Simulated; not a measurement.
## InSe (P-6m2): converging the G0W0 gap

How do accuracy and time trade against each other in G0W0 on InSe (P-6m2)?

Calculated with an electronic-structure code; G0W0 on LDA, plane waves, PAW; PAW set soft_1.

### Step 1. Starting point

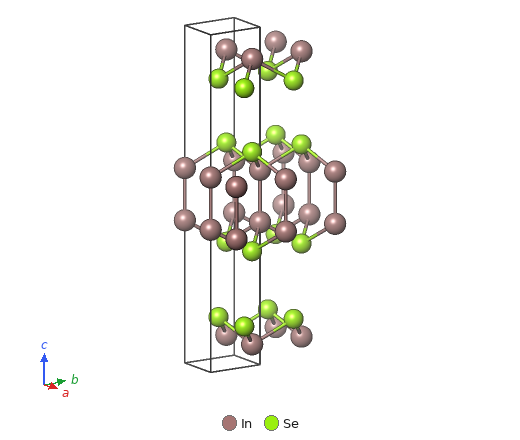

The cell as given, slightly off an axis (indium brown, selenium green). 2×2×1 cells are drawn. Some periodic images of atoms are drawn too.

The cell and positions are those that the Materials Project relaxed with its own functionals (PBE, PBE+U or r2SCAN), kept fixed.

### Step 2. 175 empty bands, screening to 45 eV

G0W0 replaces the xc potential by the self-energy, built once from these orbitals. Only a window of levels is corrected, while the sums run over the empty bands that the input names. This step takes PAW set soft_1 files.

File input.yaml:

```yaml
crystal:
  lattice:
    - [4.0473293151, 0.0, 0.0]
    - [-2.0236646576, 3.5050900044, 0.0]
    - [0.0, 0.0, 18.05206491]
  atoms:
    - { symbol: In, position: [0.0, 0.0, 0.57739368] }
    - { symbol: In, position: [0.0, 0.0, 0.42260632] }
    - { symbol: In, position: [0.33333333, 0.66666667, 0.92260951] }
    - { symbol: In, position: [0.33333333, 0.66666667, 0.07739049] }
    - { symbol: Se, position: [0.66666667, 0.33333333, 0.85300007] }
    - { symbol: Se, position: [0.66666667, 0.33333333, 0.14699993] }
    - { symbol: Se, position: [0.33333333, 0.66666667, 0.64701572] }
    - { symbol: Se, position: [0.33333333, 0.66666667, 0.35298428] }
kpoints:
  mp_grid: { grid: [6, 6, 2] }
hamiltonian:
  xc: lda
  pseudopotentials: { kind: paw, paw: { folder: soft_1 }, xc_functional: pbe }
scf:
  occupations: { method: fixed }
gw:
  n_empty_bands: 175
  ecut_chi: 45
  qp_bands: [v2, c2]
  qp_kpoints: band_edges
  screening: { model: contour_deformation }
```

Launch:

```console
dft run input.yaml --threads 3 --pin off --max-ram 92160MiB --backend cuda --events-out ev --progress --plain --runs-dir out --devices 1 --max-vram 13GiB
```

Numbers of over 12 decimals in the logs are rounded to 6 here.

The log of the run:

```text
GPUs: using 1 of 1 available (devices: 1).
Engine: dft, x86_64-unknown-linux-gnu
Pseudopotentials: kind: paw
Pseudopotential: In, paw, valence charge 13, recommended cutoff 420 eV (normal), soft_1/In.paw
Pseudopotential: Se, paw, valence charge 16, recommended cutoff 420 eV (normal), soft_1/Se.paw
Functional definition: SPW92
  exchange = slater_x
  correlation = pw_c
device memory: the entry about to start is reckoned to put 4.4 GiB on a device that reports 44.1 GiB free (of which the cap on the GPU budget leaves the run 13.0 GiB)
GPU FFT provider: cuFFT
GPU libraries: cuBLAS 13.8.2, cuFFT 12.4.0, cuSOLVER 12.3.4
Crystal: 8 atoms, lattice volume = 256.091 Å³
Basis set: ecut = 420 eV, 4981 PW (Γ)
Bands: 70, of which v1, the nominal top of the filled ones, is band 58 counted from 1 (57 counted from 0)
Symmetry: 12 space group operations
Space group: P-6m2 (ITA 187), of the structure as read, at distance tolerance 6.4e-5 Å
k-points: 14 of 72 (time reversal used)
Non-local potential: In, projectors of the file, l = 0: 2, l = 1: 2, l = 2: 2, l = 3: 1
Non-local potential: Se, projectors of the file, l = 0: 2, l = 1: 2, l = 2: 3, l = 3: 1
PAW form: soft (Blöchl's): semilocal exchange-correlation on the pseudo side does not see the compensation charge
PAW frozen core: In, regenerated for the run's functional, and the local potential with it (the file was generated under x = pbe(κ = 0.804, μ = 0.219515), c = pbe(β = 0.066725))
PAW frozen core: Se, regenerated for the run's functional, and the local potential with it (the file was generated under x = pbe(κ = 0.804, μ = 0.219515), c = pbe(β = 0.066725))
PAW one-centre angular grid: In, 590 points (default); XC on 64 Gauss nodes
PAW one-centre angular grid: Se, 590 points (default); XC on 64 Gauss nodes
Initial density: superposition of atomic densities (chi_scale 0.1, normalization cell, long waves kept (reshape's long-wave potential 0.79 eV rms))
Initial wavefunctions: pseudopotential atomic-orbital guess
GPU buffer pool allocated for 112500 grid points (all kernels)
GPU transforms: local potential and band sums: pruned to the plane-wave sphere, on 27×27×125
Functional: x = slater, c = lda
SCF iter   1: F=—  HF=-43370.926060 eV  |F-HF|=—  |Δ(HF+E_count)|=         —  Δρ=4.58e-2  dr2=3.01e1  ethr=3.10e-3  ⟨swp⟩=4.9  Hψ=3320  notcnv=0  defer=129
preconditioner: auto → Resta (q_TF=auto, 2.391 Å⁻¹)  ε∞=3.0  [insulator: Δε(μ)=0.476 eV  Ē_g=14.413 eV  n_scr=66 (ndim 8)  ℏωp=20.2 eV  f_vac=0.113  ε∞_Penn≈3.0]
SCF iter   2: F=—  HF=-43365.979229 eV  |F-HF|=—  |Δ(HF+E_count)|=    4.95e0  Δρ=1.89e-2  dr2=1.32e0  ethr=3.10e-3  ⟨swp⟩=4.4  Hψ=1951  notcnv=0  defer=129
SCF iter   3: F=—  HF=-43365.592339 eV  |F-HF|=—  |Δ(HF+E_count)|=   3.87e-1  Δρ=1.03e-2  dr2=2.26e-1  ethr=1.14e-3  ⟨swp⟩=3.1  Hψ=1902  notcnv=0  defer=133
SCF iter   4: F=—  HF=-43365.502423 eV  |F-HF|=—  |Δ(HF+E_count)|=   8.99e-2  Δρ=1.26e-3  dr2=1.17e-2  ethr=1.95e-4  ⟨swp⟩=2.0  Hψ=1218  notcnv=0  defer=134
SCF iter   5: F=—  HF=-43365.496955 eV  |F-HF|=—  |Δ(HF+E_count)|=   5.47e-3  Δρ=7.30e-4  dr2=1.87e-3  ethr=1.01e-5  ⟨swp⟩=2.8  Hψ=1735  notcnv=0  defer=140
SCF iter   6: F=—  HF=-43365.497261 eV  |F-HF|=—  |Δ(HF+E_count)|=   3.06e-4  Δρ=1.98e-4  dr2=4.29e-4  ethr=1.61e-6  ⟨swp⟩=2.0  Hψ=1067  notcnv=0  defer=140
SCF iter   7: F=—  HF=-43365.497219 eV  |F-HF|=—  |Δ(HF+E_count)|=   4.21e-5  Δρ=6.39e-5  dr2=4.90e-5  ethr=3.70e-7  ⟨swp⟩=2.0  Hψ=1019  notcnv=0  defer=103
SCF iter   8: F=—  HF=-43365.497214 eV  |F-HF|=—  |Δ(HF+E_count)|=   4.53e-6  Δρ=1.56e-5  dr2=1.07e-6  ethr=4.22e-8  ⟨swp⟩=2.8  Hψ=1441  notcnv=0  defer=100
SCF iter   9: F=—  HF=-43365.497214 eV  |F-HF|=—  |Δ(HF+E_count)|=   2.62e-7  Δρ=5.82e-6  dr2=3.91e-7  ethr=8.62e-11  ⟨swp⟩=11.5  Hψ=4512  notcnv=0
SCF iter  10: F=-43365.497214 eV  HF=-43365.497214 eV  |F-HF|=2.68e-8  |Δ(HF+E_count)|=   3.69e-8  Δρ=2.47e-6  dr2=4.59e-8  ethr=8.62e-11  ⟨swp⟩=2.4  Hψ=2824  notcnv=0
SCF 1 converged in 10 iterations: F = -43365.497214 eV  dr2 = 4.59e-8
  greatest PAW one-centre occupation: 1.000 electrons in one spin orbital (limit 2), on the Se atom at site 7 (counted from 0), in its partial waves of l = 2
device memory: the entry about to start is reckoned to put 5.4 GiB (of the 5.5 GiB reckoned in all, the device holds 0.1 GiB already) on a device that reports 38.6 GiB free (of which the cap on the GPU budget leaves the run 12.9 GiB)
NSCF: frozen V_eff on 14 k-points
the band table was solved once the SCF had ended and its energy, with any forces and stress, was formed, with the checks that follow a solve (3628 applications of the Hamiltonian). They found nothing against the state; the energy, forces and stress were not computed again (output.eigenvalues in the input reference)
device memory: the entry about to start is reckoned to put 5.1 GiB on a device that reports 38.7 GiB free (of which the cap on the GPU budget leaves the run 13.0 GiB)
NSCF: frozen V_eff on 14 k-points
G₀W₀ screening: q 1/14
[... further progress lines ...]
SCF converged after 10 iterations
Free energy (F): -43365.497214 eV
Harris-Foulkes:  -43365.497214 eV  (|F-HF|=2.68e-8)
Internal energy: -43365.497214 eV  (E = F + TS)
E sigma→0 (E₀):  -43365.497214 eV
Fermi energy:    5.491006 eV
--- Per-component energies (eV) ---
  E_band       = -2005.748359
  E_kinetic    = 1319.043952
  E_local      = -17664.265544  (includes V_loc(G=0)·N_el)
  E_nonlocal   = -79.951905
  E_hartree    = 8516.492768
  E_xc         = -904.124009
  E_vxc        = -720.561362  (∫ρ·V_xc dr)
  E_paw        = -24461.021613  (= ΣΔE_a)
  E_vpaw       = -1893.000890  (= ΣTr[D̂ρ^β])
  E_aug_tail   = -0.001154  (compensation charges beyond the density's cutoff)
  E_ewald      = -10101.677288
  E_core_change = 10.007578  (= ΣΔE_core)
  E_smearing   = -0.000000  (= −TS)
  E_closure    = 0.000000  (closes the sum)
  Σ components = -43365.497214   (vs F -43365.497214, Δ=0.00e0)
--- Band table (eV; the first three rows and the last of 14) ---
  k-point 0: bands = [... 54 lower, 4.5056, 4.5555, 4.5555, 5.4910, 5.9908, 6.8453, 7.5478, 7.5955, ... 8 higher]
  k-point 1: bands = [... 54 lower, 4.5380, 4.5380, 4.8784, 4.8901, 6.5195, 6.5349, 7.5756, 7.5818, ... 8 higher]
  k-point 2: bands = [... 54 lower, 4.2199, 4.2917, 4.7796, 5.3647, 7.1797, 7.5679, 8.2338, 8.3645, ... 8 higher]
  k-point 13: bands = [... 54 lower, 3.6230, 3.7279, 3.9136, 4.0154, 7.5157, 7.5867, 7.9955, 8.0794, ... 8 higher]
--- G₀W₀: contour deformation, 7 samples at zero and on the imaginary axis and 2 off it, 72 q-points, 175 empty bands' worth ---
  eigenvalues of the whole cell's RPA ε∞ on this k-mesh (on a slab, of 1 + 4πα/V) = 8.2360, 8.2360, 10.8373; static W/v taken at q = 0 is 0.115919
  bands read: the sum over 233 bands ends inside a degenerate multiplet in 1 slot, whose members it reads at an even weight; the widest, k=0: bands 233 to 234 (counted from 1) at 1/2 each
  gw.qp_kpoints: band_edges: 11 of 14 stored k-points solved, in 1 pass; an edge of the gap read off the rows below is read off those points alone
    valence top: of the k-points left out ik 9 came nearest to being solved in a further pass, in band 57 (counted from 1, as in the quasiparticle table): it holds the edge there only if its correction is more favourable than any solved in that band by at least 0.570 eV; those differ by 0.155 eV
    conduction bottom: of the k-points left out ik 11 came nearest to being solved in a further pass, in band 59 (counted from 1, as in the quasiparticle table): it holds the edge there only if its correction is more favourable than any solved in that band by at least 1.374 eV; those differ by 0.440 eV
  `?` marks the rows in doubt; gw_qp.tsv's column doubts and the gw_qp event give each row's grounds
    ik  band        ε_KS         Σx   Σc(E_QP)       V_xc       Z   E_QP_lin       E_QP  E_QP is
     0    57      4.5555   -17.9809     2.0852   -15.9939  0.7369     4.6532     4.6537  root
     0    58      5.4910   -16.2662     1.4533   -14.9125  0.7453     5.5902     5.5906  root
     0    59      5.9908   -10.0121    -2.6636   -13.5822  0.7737     6.9099     6.8974  root
     0    60      6.8453   -10.8235    -2.8918   -14.7222  0.7559     7.8344     7.8523  root
     1    57      4.8784   -14.9649     1.3422   -13.7017  0.7387     4.9570     4.9573  root
     1    58      4.8901   -14.9802     1.3456   -13.7128  0.7388     4.9679     4.9683  root
     1    59      6.5195   -11.0065    -2.5509   -14.4606  0.7610     7.4225     7.4228  root
     1    60      6.5349   -11.0356    -2.5518   -14.4910  0.7606     7.4388     7.4385  root
     2    57      4.7796   -15.2713     1.6838   -13.5676  0.7366     4.7596     4.7596  root
     2    58      5.3647   -16.2882     1.5613   -14.8068  0.7446     5.4442     5.4445  root
     2    59      7.1797   -10.8203    -2.9350   -14.7620  0.7619     8.2100     8.1864  root
     2    60      7.5679   -11.2440    -3.1066   -15.4668  0.7508     8.6733     8.6841  root
     3    57      5.0902   -15.8693     1.6115   -14.2984  0.7414     5.1308     5.1309  root
     3    58      5.0934   -15.8618     1.6124   -14.2891  0.7414     5.1329     5.1331  root
     3    59      7.3645   -10.9763    -2.9987   -15.0193  0.7571     8.4178     8.4089  root
     3    60      7.3723   -10.9812    -2.9992   -15.0271  0.7570     8.4268     8.4190  root
     4    57      4.5938   -15.5321     1.7056   -13.8249  0.7380     4.5921     4.5921  root
     4    58      4.7391   -15.6565     1.6426   -14.0370  0.7413     4.7622     4.7622  root
     4    59      7.2132    -6.9158    -3.2051   -10.8432  0.7737     7.8770     7.9355  root
     4    60      7.3648   -10.0786    -3.2337   -14.3376  0.7617     8.4230     8.3901  root
     5    57      4.6725   -15.6274     1.6795   -13.9605  0.7396     4.6852     4.6852  root
     5    58      4.6822   -15.6601     1.6777   -13.9972  0.7398     4.6969     4.6970  root
     5    59      7.2784    -8.1583    -3.2568   -12.2308  0.7690     8.0999     8.0941  root
     5    60      7.3369    -8.0599    -3.2568   -12.1192  0.7682     8.1414     8.1394  root
[...]
8    58      5.0008   -16.0872     1.6662   -14.4689  0.7418     5.0485     5.0487  root
     8    59      7.8858   -11.0776    -3.3375   -15.5185  0.7496     9.0468     8.9891  root ?
     8    60      7.9502   -11.1857    -3.3016   -15.6778  0.7480     9.1255     9.1408  root
    12    57      3.9118   -14.8523     1.6693   -13.1482  0.7408     3.8771     3.8771  root
    12    58      3.9474   -14.9777     1.6836   -13.2657  0.7405     3.9189     3.9190  root
    12    59      7.5631    -6.8981    -3.1148   -10.6758  0.7675     8.1248     8.2260  root ?
    12    60      7.5716    -6.9089    -3.1091   -10.6786  0.7669     8.1309     8.2323  root ?
    13    57      3.9136   -14.8631     1.6708   -13.1578  0.7409     3.8791     3.8791  root
    13    58      4.0154   -15.5454     1.8432   -13.6811  0.7358     3.9943     3.9943  root
    13    59      7.5157    -7.0649    -3.1169   -10.8689  0.7684     8.1164     8.2029  root
    13    60      7.5867    -6.9941    -3.1141   -10.7735  0.7664     8.1528     8.2520  root
```

Elapsed: 26 s, on 1 × NVIDIA H100 80GB HBM3 (shared by 6 runs) with 3 threads of AMD EPYC 7R13 (Zen 3), shared host; peak memory 1.5 GiB.

Numbers from this step:

```
bands summed                                 : 233
RPA ε∞ on this mesh (eigenvalues)            : 8.236, 8.236, 10.84
plane waves in the screening matrix          : 175
q-points in the mesh                         : 72
G0W0 gap on the mesh                         : 1.307 eV
k of the valence top                         : 0, 0, 0
k of the conduction bottom                   : 0, 0, 0
starting gap on the mesh                     : 0.4998 eV
Z at the valence top                         : 0.7453
Z at the conduction bottom                   : 0.7737
least direct G0W0 gap on the computed points : 1.307 eV
```

The gap on the mesh goes from 0.50 eV to 1.31 eV, a correction of +0.81 eV. Between the two edge states, bare exchange in place of the xc potential would open the gap by 4.92 eV, and correlation takes back 4.12 eV.

### Step 3. 496 empty bands, screening to 90 eV

Bands and screening cutoff are moved together, since each hides the error of the other.

input.yaml: that of step 2 with these lines changed.

```diff
@@ -22,4 +22,4 @@
 gw:
-  n_empty_bands: 175
-  ecut_chi: 45
+  n_empty_bands: 496
+  ecut_chi: 90
   qp_bands: [v2, c2]
```

The log of the run:

```text
GPUs: using 1 of 1 available (devices: 1).
[...]
GPU FFT provider: cuFFT
GPU libraries: cuBLAS 13.8.2, cuFFT 12.4.0, cuSOLVER 12.3.4
Crystal: 8 atoms, lattice volume = 256.091 Å³
Basis set: ecut = 420 eV, 4981 PW (Γ)
Bands: 70, of which v1, the nominal top of the filled ones, is band 58 counted from 1 (57 counted from 0)
Symmetry: 12 space group operations
[...]
k-points: 14 of 72 (time reversal used)
[...]
GPU buffer pool allocated for 112500 grid points (all kernels)
[...]
SCF iter   1: F=—  HF=-43370.926060 eV  |F-HF|=—  |Δ(HF+E_count)|=         —  Δρ=4.58e-2  dr2=3.01e1  ethr=3.10e-3  ⟨swp⟩=4.9  Hψ=3320  notcnv=0  defer=129
[...]
SCF iter  10: F=-43365.497214 eV  HF=-43365.497214 eV  |F-HF|=2.68e-8  |Δ(HF+E_count)|=   3.69e-8  Δρ=2.47e-6  dr2=4.59e-8  ethr=8.62e-11  ⟨swp⟩=2.4  Hψ=2824  notcnv=0
SCF 1 converged in 10 iterations: F = -43365.497214 eV  dr2 = 4.59e-8
[...]
NSCF: frozen V_eff on 14 k-points
[...]
G₀W₀ screening: q 1/14
[... further progress lines ...]
SCF converged after 10 iterations
Free energy (F): -43365.497214 eV
[...]
Internal energy: -43365.497214 eV  (E = F + TS)
E sigma→0 (E₀):  -43365.497214 eV
Fermi energy:    5.491006 eV
[...]
--- Band table (eV; the first three rows and the last of 14) ---
  k-point 0: bands = [... 54 lower, 4.5056, 4.5555, 4.5555, 5.4910, 5.9908, 6.8453, 7.5478, 7.5955, ... 8 higher]
  k-point 1: bands = [... 54 lower, 4.5380, 4.5380, 4.8784, 4.8901, 6.5195, 6.5349, 7.5756, 7.5818, ... 8 higher]
[...]
0    58      5.4910   -16.2662     1.0882   -14.9125  0.7397     5.2204     5.2255  root
     0    59      5.9908   -10.0121    -2.8862   -13.5822  0.7703     6.5807     6.6747  root ?
     0    60      6.8453   -10.8235    -3.2124   -14.7222  0.7517     7.4616     7.5315  root
     1    57      4.8784   -14.9649     1.0305   -13.7017  0.7340     4.6411     4.6457  root
     1    58      4.8901   -14.9802     1.0333   -13.7128  0.7341     4.6512     4.6559  root
     1    59      6.5195   -11.0065    -2.7943   -14.4606  0.7567     7.0592     7.1793  root ?
     1    60      6.5349   -11.0356    -2.7947   -14.4910  0.7562     7.0740     7.1956  root ?
     2    57      4.7796   -15.2713     1.3758   -13.5676  0.7324     4.4400     4.4517  root
     2    58      5.3647   -16.2882     1.1974   -14.8068  0.7393     5.0743     5.0807  root
     2    59      7.1797   -10.8203    -3.2337   -14.7620  0.7577     7.8213     7.8877  root
[...]
4    59      7.2132    -6.9158    -3.5194   -10.8432  0.7722     7.6488     7.6212  root ?
[...]
5    59      7.2784    -8.1583    -3.4286   -12.2308  0.7667     7.8073     7.9222  root ?
     5    60      7.3369    -8.0599    -3.4252   -12.1192  0.7659     7.8536     7.9710  root ?
[...]
6    60      7.1061    -7.6399    -3.3835   -11.4148  0.7670     7.5198     7.4975  root ?
[...]
7    59      6.9722    -8.5841    -3.3220   -12.5525  0.7677     7.5031     7.6185  root ?
     7    60      7.0565    -8.7963    -3.3044   -12.7450  0.7656     7.5853     7.7008  root ?
[...]
13    57      3.9136   -14.8631     1.3593   -13.1578  0.7384     3.5540     3.5677  root
    13    58      4.0154   -15.5454     1.5217   -13.6811  0.7325     3.6597     3.6729  root
    13    59      7.5157    -7.0649    -3.4413   -10.8689  0.7667     7.8943     7.8783  root
    13    60      7.5867    -6.9941    -3.4353   -10.7735  0.7648     7.9440     7.9309  root
```

The job ended after 76 s (1 × NVIDIA H100 80GB HBM3 (shared by 6 runs) with 3 threads; peak memory 2.6 GiB; 1.8 min of CPU time).

This step gave:

* bands summed: 554
* RPA ε∞ on this mesh (eigenvalues): 8.124, 8.124, 10.80
* plane waves in the screening matrix: 501
* q-points in the mesh: 72
* G0W0 gap on the mesh: 1.449 eV
* k of the valence top: 0, 0, 0
* k of the conduction bottom: 0, 0, 0
* starting gap on the mesh: 0.4998 eV
* Z at the valence top: 0.7397
* Z at the conduction bottom: 0.7703
* least direct G0W0 gap on the computed points: 1.449 eV

Against the run with 6×6×2 mesh, 175 empty bands, screening to 45 eV, PAW set soft_1 files, the gap moves by +0.14 eV.

### Step 4. 1068 empty bands, screening to 150 eV

input.yaml: that of step 3 with these lines changed.

```diff
@@ -22,4 +22,4 @@
 gw:
-  n_empty_bands: 496
-  ecut_chi: 90
+  n_empty_bands: 1068
+  ecut_chi: 150.0
   qp_bands: [v2, c2]
```

The log of the run:

```text
GPUs: using 1 of 1 available (devices: 1).
[...]
GPU FFT provider: cuFFT
GPU libraries: cuBLAS 13.8.2, cuFFT 12.4.0, cuSOLVER 12.3.4
Crystal: 8 atoms, lattice volume = 256.091 Å³
Basis set: ecut = 420 eV, 4981 PW (Γ)
Bands: 70, of which v1, the nominal top of the filled ones, is band 58 counted from 1 (57 counted from 0)
Symmetry: 12 space group operations
[...]
k-points: 14 of 72 (time reversal used)
[...]
12    60      7.5716    -6.9089    -3.5218   -10.6786  0.7648     7.8242     7.8196  root
    13    57      3.9136   -14.8631     1.0864   -13.1578  0.7377     3.3995     3.2947  root ?
    13    58      4.0154   -15.5454     1.2401   -13.6811  0.7317     3.4943     3.3913  root ?
    13    59      7.5157    -7.0649    -3.5381   -10.8689  0.7662     7.7872     7.7816  root
    13    60      7.5867    -6.9941    -3.5287   -10.7735  0.7643     7.8422     7.8374  root
[key lines of the parts left out:]
SCF converged after 10 iterations
Free energy (F): -43365.497214 eV
Fermi energy:    5.491006 eV
```

It took 5.3 min on 1 × NVIDIA H100 80GB HBM3 (shared by 6 runs) with 3 threads; peak memory 5.8 GiB.

Numbers from this step:

```yaml
bands_summed: 1126
rpa_eps_infinity_on_this_mesh_eigenvalues: 8.112, 8.112, 10.80
plane_waves_in_the_screening_matrix: 1027
g0w0_gap_on_the_mesh: 1.454 eV
k_of_the_valence_top: 0, 0, 0
k_of_the_conduction_bottom: 0, 0, 0
starting_gap_on_the_mesh: 0.4998 eV
least_direct_g0w0_gap_on_the_computed_points: 1.454 eV
```

Against the run with 6×6×2 mesh, 496 empty bands, screening to 90 eV, PAW set soft_1 files, the gap moves by +0.004 eV.

(Part 1 of 2 ends here.)

[Paths, hosts, dates, memory and timing lines, banners, echoed tables and standing remarks are left out of the program output.]

[Logs are printed without paths, hosts, clocks, repeated set-up lines and the standing remarks that a program may print on its own settings, such as how far it seeks lower states.]

[Runs of the session that timed out or met a known fault of the program may be left out.]

[Cells called generated may have been cut or substituted from an entry of the Crystallography Open Database or the Materials Project.]

[Hosts, paths, dates, database ids (printed as entryN), source tags and the programs' standing remarks are cut or masked in the printed files.]
